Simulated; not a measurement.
Run report: CSO, geometry relaxation (part 1 of 2)

CSO (R3m, 3 atoms in the cell), computed with DFT LDA, scalar-relativistic, plane waves, PAW, no spin polarisation.

The structure derives from a Materials Project entry. Figures and captions count atoms from 1; the log counts them from 0 in places.

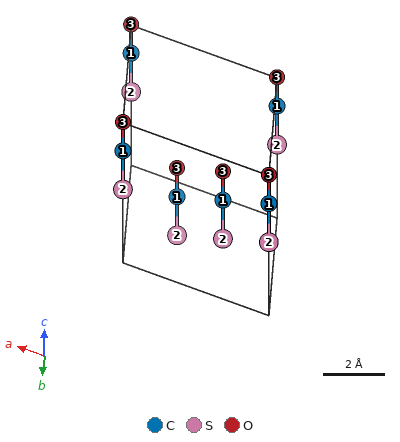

*The structure as given in the input (ball-and-stick view of the cell 3 times as large as that of the calculation, set on its symmetry axes, seen at an oblique angle; atoms are numbered from 1 in the order of the input). An atom can appear more than once, as a periodic image.*

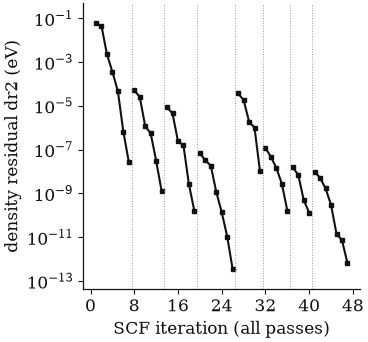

*Convergence of the self-consistent field: density residual dr2 against the SCF iteration. The dotted lines part the SCF passes of the relaxation: geometry steps, rejected trials and re-solves on a re-selected basis.*

The 8 passes take 4 to 7 iterations each, 47 in all.

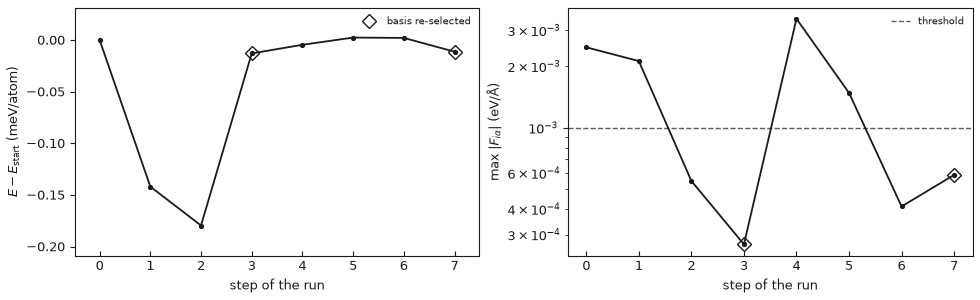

*Progress of the relaxation, step by step (the first geometry is step 0 here and step 1 in the log).*

The energy rises by next to nothing (0.0 meV per atom) in 5 geometry steps. The largest force component goes from 0.0025 to 0.00059 eV/Å. The pressure goes from −0.03 to 0.00 GPa. 1 further SCF at an unchanged geometry re-selected the plane-wave basis for the new cell. No atom moves by more than 0.005 Å relative to the cell. The volume changes by −0.3 %, with a = b 5.775 → 5.766 Å (−0.1 %), c stays at 5.643 Å. The space group stays R3m (No. 160). The energy change given includes the shifts at the re-selections in mid-walk, which come without any move. A last SCF at the same geometry on a re-selected plane-wave basis shifts the energy by next to nothing (0.0 meV per atom). (Atoms are counted from 1 in the order of the input.)

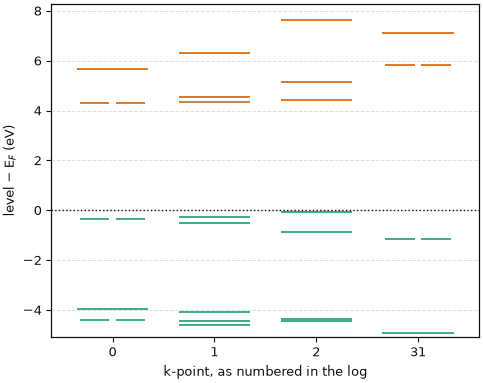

*Kohn–Sham levels near the Fermi level (dotted) at the few k-points that the log prints; levels within 0.02 eV of each other stand side by side.*

Among these points the highest filled and lowest empty levels are 4.38 eV apart; the gap on the full mesh, 4.29 eV, has an edge at a point that isn't printed.

The input that produced these results follows, with the program's output.

The input:
```yaml
crystal:
  lattice:
    - [2.8874211486, 1.6670533774, 1.8809544467]
    - [-2.8874211486, 1.6670533774, 1.8809544467]
    - [0.0, -3.3341067548, 1.8809544467]
  atoms:
    - { symbol: C, position: [0.7999827432, 0.7999827432, 0.7999827432] }
    - { symbol: S, position: [0.5243868696, 0.5243868696, 0.5243868696] }
    - { symbol: O, position: [1.0058303871, 1.0058303871, 1.0058303871] }
basis:
  ecutwfc: 420
kpoints:
  mp_grid: { grid: [6, 6, 6] }
hamiltonian:
  xc: lda
scf:
  occupations: { method: fixed }
output:
  forces: true
  stress: true
  eigenvalues: true
relax:
  adjacent_minimum: "off"
  f_tol: 0.001
  max_steps: 60
  cell: { stress_tol: 0.01 }
```

Launched with:
```bash
dft run input.yaml --threads 4 --pin off --max-ram 10240MiB --backend cpu --events-out ev --progress --plain --runs-dir out
```

Output:
```
Engine: dft, aarch64-unknown-linux-gnu
Pseudopotentials: kind: paw
Pseudopotential: C, paw, valence charge 4, recommended cutoff 420 eV (normal), C.paw
Pseudopotential: S, paw, valence charge 6, recommended cutoff 420 eV (normal), S.paw
Pseudopotential: O, paw, valence charge 6, recommended cutoff 420 eV (normal), O.paw
Functional definition: SPW92
  exchange = slater_x
  correlation = pw_c
Crystal: 3 atoms, lattice volume = 54.324 Å³
Basis set: ecut = 420 eV, 1081 PW (Γ)
Bands: 12, of which v1, the nominal top of the filled ones, is band 8 counted from 1 (7 counted from 0)
Symmetry: 6 space group operations
Space group: R3m (ITA 160), of the structure as read, at distance tolerance 3.8e-5 Å
k-points: 32 of 216 (time reversal used)
Non-local potential: C, projectors of the file, l = 0: 2, l = 1: 2, l = 2: 1
Non-local potential: S, projectors of the file, l = 0: 2, l = 1: 2, l = 2: 2
Non-local potential: O, projectors of the file, l = 0: 2, l = 1: 2, l = 2: 1
PAW form: soft (Blöchl's): semilocal exchange-correlation on the pseudo side does not see the compensation charge
PAW frozen core: C, regenerated for the run's functional, and the local potential with it (the file was generated under x = pbe(κ = 0.804, μ = 0.2195149727645171), c = pbe(β = 0.06672455060314922))
PAW frozen core: S, regenerated for the run's functional, and the local potential with it (the file was generated under x = pbe(κ = 0.804, μ = 0.2195149727645171), c = pbe(β = 0.06672455060314922))
PAW frozen core: O, regenerated for the run's functional, and the local potential with it (the file was generated under x = pbe(κ = 0.804, μ = 0.2195149727645171), c = pbe(β = 0.06672455060314922))
PAW one-centre angular grid: C, 110 points (default); XC on 64 Gauss nodes
PAW one-centre angular grid: S, 110 points (default); XC on 64 Gauss nodes
PAW one-centre angular grid: O, 110 points (default); XC on 64 Gauss nodes
Initial density: superposition of atomic densities (neutral atoms: chi_scale 0, normalization atom), corrected by the library's trained network
Initial wavefunctions: pseudopotential atomic-orbital guess
Functional: x = slater, c = lda
SCF iter   1: F=—  HF=-1666.318879 eV  |F-HF|=—  |Δ(HF+E_count)|=         —  Δρ=9.91e-3  dr2=6.00e-2  ethr=1.77e-3  ⟨swp⟩=5.0  Hψ=2285  notcnv=0  defer=64
preconditioner: auto → none  [insulator: Δε(μ)=4.292 eV  Ē_g=11.593 eV  n_scr=12 (ndim 8)  ℏωp=18.9 eV  f_vac=0.024  ε∞_Penn≈3.6]
SCF iter   2: F=—  HF=-1666.313973 eV  |F-HF|=—  |Δ(HF+E_count)|=   4.91e-3  Δρ=8.25e-3  dr2=4.50e-2  ethr=3.75e-4  ⟨swp⟩=2.2  Hψ=905  notcnv=0  defer=64
SCF iter   3: F=—  HF=-1666.304310 eV  |F-HF|=—  |Δ(HF+E_count)|=   9.66e-3  Δρ=2.48e-3  dr2=2.27e-3  ethr=2.81e-4  ⟨swp⟩=2.8  Hψ=672  notcnv=0  defer=64
SCF iter   4: F=—  HF=-1666.303854 eV  |F-HF|=—  |Δ(HF+E_count)|=   4.56e-4  Δρ=9.16e-4  dr2=3.56e-4  ethr=1.42e-5  ⟨swp⟩=2.6  Hψ=697  notcnv=0  defer=64
SCF iter   5: F=—  HF=-1666.303768 eV  |F-HF|=—  |Δ(HF+E_count)|=   8.62e-5  Δρ=3.41e-4  dr2=4.69e-5  ethr=2.23e-6  ⟨swp⟩=2.0  Hψ=656  notcnv=0  defer=61
SCF iter   6: F=—  HF=-1666.303757 eV  |F-HF|=—  |Δ(HF+E_count)|=   1.10e-5  Δρ=4.34e-5  dr2=6.55e-7  ethr=2.93e-7  ⟨swp⟩=2.0  Hψ=574  notcnv=0
SCF iter   7: F=-1666.303757 eV  HF=-1666.303757 eV  |F-HF|=1.41e-8  |Δ(HF+E_count)|=   6.00e-9  Δρ=1.05e-5  dr2=2.75e-8  ethr=6.25e-10  ⟨swp⟩=7.3  Hψ=2303  notcnv=0
SCF 1 converged in 7 iterations: F = -1666.303757 eV  dr2 = 2.75e-8
  greatest PAW one-centre occupation: 0.881 electrons in one spin orbital (limit 2), on the O atom at site 2 (counted from 0), in its partial waves of l = 0
relax step   1: F+E_penalty+E_count = -1666.30375652 eV  Δ(F+E_penalty+E_count) = +0.000e0 eV  max|allowed force component| = 2.478e-3 eV/Å  Δτ_max = 0.0000 Å  P = -0.026 GPa  Ω = 54.324 Å³  (7 SCF iters, dr2 threshold 1.00e-7 eV, accepted)
Crystal: 3 atoms, lattice volume = 54.197 Å³
Initial density: handed on by an earlier stage of this run
Initial wavefunctions: those handed on with the density
iter 1 solved again at ethr=4.19e-7 eV; its pass at ethr=3.10e-3 eV (dr2=6.70e-5 eV) is discarded
SCF iter   1: F=—  HF=-1666.304193 eV  |F-HF|=—  |Δ(HF+E_count)|=         —  Δρ=3.33e-4  dr2=5.04e-5  ethr=4.19e-7  ⟨swp⟩=2.1  Hψ=2369  notcnv=0  defer=64
preconditioner: auto → none  [insulator: Δε(μ)=4.290 eV  Ē_g=11.641 eV  n_scr=12 (ndim 8)  ℏωp=18.9 eV  f_vac=0.010  ε∞_Penn≈3.6]
SCF iter   2: F=—  HF=-1666.304186 eV  |F-HF|=—  |Δ(HF+E_count)|=   6.71e-6  Δρ=1.82e-4  dr2=2.59e-5  ethr=3.15e-7  ⟨swp⟩=2.1  Hψ=604  notcnv=0
SCF iter   3: F=—  HF=-1666.304181 eV  |F-HF|=—  |Δ(HF+E_count)|=   5.31e-6  Δρ=9.06e-5  dr2=1.18e-6  ethr=1.62e-7  ⟨swp⟩=2.3  Hψ=609  notcnv=0
SCF iter   4: F=—  HF=-1666.304183 eV  |F-HF|=—  |Δ(HF+E_count)|=   1.88e-6  Δρ=3.63e-5  dr2=5.59e-7  ethr=7.38e-9  ⟨swp⟩=2.8  Hψ=666  notcnv=0
SCF iter   5: F=—  HF=-1666.304183 eV  |F-HF|=—  |Δ(HF+E_count)|=   9.51e-8  Δρ=1.06e-5  dr2=3.12e-8  ethr=3.50e-9  ⟨swp⟩=2.5  Hψ=632  notcnv=0
SCF iter   6: F=-1666.304183 eV  HF=-1666.304183 eV  |F-HF|=1.69e-10  |Δ(HF+E_count)|=   1.10e-9  Δρ=2.51e-6  dr2=1.30e-9  ethr=8.03e-11  ⟨swp⟩=5.2  Hψ=1838  notcnv=0
SCF 2 converged in 6 iterations: F = -1666.304183 eV  dr2 = 1.30e-9
relax step   2: F+E_penalty+E_count = -1666.30418285 eV  Δ(F+E_penalty+E_count) = -4.263e-4 eV  max|allowed force component| = 2.121e-3 eV/Å  Δτ_max = 0.0015 Å  P = -0.006 GPa  Ω = 54.197 Å³  energy of the carried Pulay correction = +3.591e-4 eV  (6 SCF iters, dr2 threshold 1.28e-8 eV, accepted)
Crystal: 3 atoms, lattice volume = 54.160 Å³
iter 1 solved again at ethr=6.67e-8 eV; its pass at ethr=3.10e-3 eV (dr2=1.07e-5 eV) is discarded
SCF iter   1: F=—  HF=-1666.304299 eV  |F-HF|=—  |Δ(HF+E_count)|=         —  Δρ=1.47e-4  dr2=8.49e-6  ethr=6.67e-8  ⟨swp⟩=2.1  Hψ=2304  notcnv=0  defer=39
preconditioner: auto → none  [insulator: Δε(μ)=4.290 eV  Ē_g=11.642 eV  n_scr=12 (ndim 8)  ℏωp=18.9 eV  f_vac=0.010  ε∞_Penn≈3.6]
SCF iter   2: F=—  HF=-1666.304298 eV  |F-HF|=—  |Δ(HF+E_count)|=   5.91e-7  Δρ=7.83e-5  dr2=4.50e-6  ethr=5.30e-8  ⟨swp⟩=2.1  Hψ=605  notcnv=0
SCF iter   3: F=—  HF=-1666.304297 eV  |F-HF|=—  |Δ(HF+E_count)|=   1.26e-6  Δρ=4.27e-5  dr2=2.39e-7  ethr=2.81e-8  ⟨swp⟩=2.2  Hψ=605  notcnv=0
SCF iter   4: F=—  HF=-1666.304296 eV  |F-HF|=—  |Δ(HF+E_count)|=   5.11e-7  Δρ=1.82e-5  dr2=1.56e-7  ethr=1.49e-9  ⟨swp⟩=2.8  Hψ=673  notcnv=0
SCF iter   5: F=—  HF=-1666.304296 eV  |F-HF|=—  |Δ(HF+E_count)|=   3.07e-8  Δρ=3.40e-6  dr2=2.59e-9  ethr=9.78e-10  ⟨swp⟩=2.8  Hψ=653  notcnv=0
SCF iter   6: F=-1666.304296 eV  HF=-1666.304296 eV  |F-HF|=1.59e-12  |Δ(HF+E_count)|=  6.37e-12  Δρ=9.38e-7  dr2=1.54e-10  ethr=6.33e-12  ⟨swp⟩=4.2  Hψ=1288  notcnv=0
SCF 3 converged in 6 iterations: F = -1666.304296 eV  dr2 = 1.54e-10
relax step   3: F+E_penalty+E_count = -1666.30429623 eV  Δ(F+E_penalty+E_count) = -1.134e-4 eV  max|allowed force component| = 5.485e-4 eV/Å  Δτ_max = 0.0008 Å  P = -0.000 GPa  Ω = 54.160 Å³  energy of the carried Pulay correction = +4.665e-4 eV  (6 SCF iters, dr2 threshold 1.01e-9 eV, accepted)
Initial wavefunctions: pseudopotential atomic-orbital guess (no wavefunctions were taken with the density)
iter 1 solved again at ethr=1.23e-6 eV; its pass at ethr=3.10e-3 eV (dr2=1.96e-4 eV) is discarded
SCF iter   1: F=—  HF=-1666.303797 eV  |F-HF|=—  |Δ(HF+E_count)|=         —  Δρ=2.77e-5  dr2=6.78e-8  ethr=1.23e-6  ⟨swp⟩=3.1  Hψ=3302  notcnv=0  defer=64
eigensolver tolerance schedule: the retry pair's looser diagonalisation over-reported the residual by 2896.81 of it (diagonalisation noise at an unbounded share of the residual, at the tolerance the schedule requests for it); recorded, not acted on — ethr = c·dr2/N_el stays at c = 1.0e-1
SCF iter   2: F=—  HF=-1666.303796 eV  |F-HF|=—  |Δ(HF+E_count)|=   4.11e-7  Δρ=1.35e-5  dr2=3.27e-8  ethr=4.24e-10  ⟨swp⟩=3.0  Hψ=776  notcnv=0  defer=62
SCF iter   3: F=—  HF=-1666.303796 eV  |F-HF|=—  |Δ(HF+E_count)|=   5.20e-9  Δρ=7.78e-6  dr2=1.84e-8  ethr=2.05e-10  ⟨swp⟩=2.5  Hψ=592  notcnv=0  defer=62
SCF iter   4: F=—  HF=-1666.303796 eV  |F-HF|=—  |Δ(HF+E_count)|=   1.45e-9  Δρ=2.15e-6  dr2=1.18e-9  ethr=1.15e-10  ⟨swp⟩=2.8  Hψ=666  notcnv=0  defer=62
SCF iter   5: F=—  HF=-1666.303796 eV  |F-HF|=—  |Δ(HF+E_count)|=  2.73e-11  Δρ=6.68e-7  dr2=1.38e-10  ethr=7.40e-12  ⟨swp⟩=2.5  Hψ=619  notcnv=0  defer=62
SCF iter   6: F=—  HF=-1666.303796 eV  |F-HF|=—  |Δ(HF+E_count)|=  5.23e-12  Δρ=2.64e-7  dr2=1.07e-11  ethr=1.00e-12  ⟨swp⟩=2.9  Hψ=612  notcnv=0  defer=62
SCF iter   7: F=-1666.303796 eV  HF=-1666.303796 eV  |F-HF|=0.00e0  |Δ(HF+E_count)|=  2.73e-12  Δρ=4.82e-8  dr2=3.45e-13  ethr=1.00e-12  ⟨swp⟩=8.5  Hψ=2513  notcnv=0
SCF 4 converged in 7 iterations: F = -1666.303796 eV  dr2 = 3.45e-13
relax step   4: F+E_penalty+E_count = -1666.30379647 eV  Δ(F+E_penalty+E_count) = +4.998e-4 eV  max|allowed force component| = 2.692e-4 eV/Å  Δτ_max = 0.0000 Å  P = -0.013 GPa  Ω = 54.160 Å³  stress off target by 8.28e-2 GPa  SCF on the basis re-selected at this cell (its energy is not comparable with the rows above)  (7 SCF iters)
basis re-selected at this cell: Δ(F+E_penalty+E_count) = +4.998e-4 eV, ΔP = -0.013 GPa vs the last step (what re-selecting the basis moved, of the pressure what is left beyond the Pulay correction that the steps carried, after the strain that the cell walked since its last selection, with what the two solves' SCF thresholds leave and, on support functions, any second-order correction that the steps lacked; it is no measure of the basis error at this ecutwfc). This SCF's stress stands 8.28e-2 GPa from its target on what of the cell is left free (relax.cell.stress_tol is 1.00e-2 GPa) and its largest allowed force component is 2.69e-4 eV/Å (relax.f_tol is 1.00e-3 eV/Å): not within both, so this SCF does not close the relaxation
Crystal: 3 atoms, lattice volume = 54.154 Å³
iter 1 solved again at ethr=2.35e-7 eV; its pass at ethr=3.10e-3 eV (dr2=3.76e-5 eV) is discarded
```

The LDA cell relaxation behind this (3 atoms in its input) needed 11 s of wall time on 4 threads of Arm Neoverse N1, with a peak memory of 0.33 GiB. The host was shared with other jobs. The program was a development build.
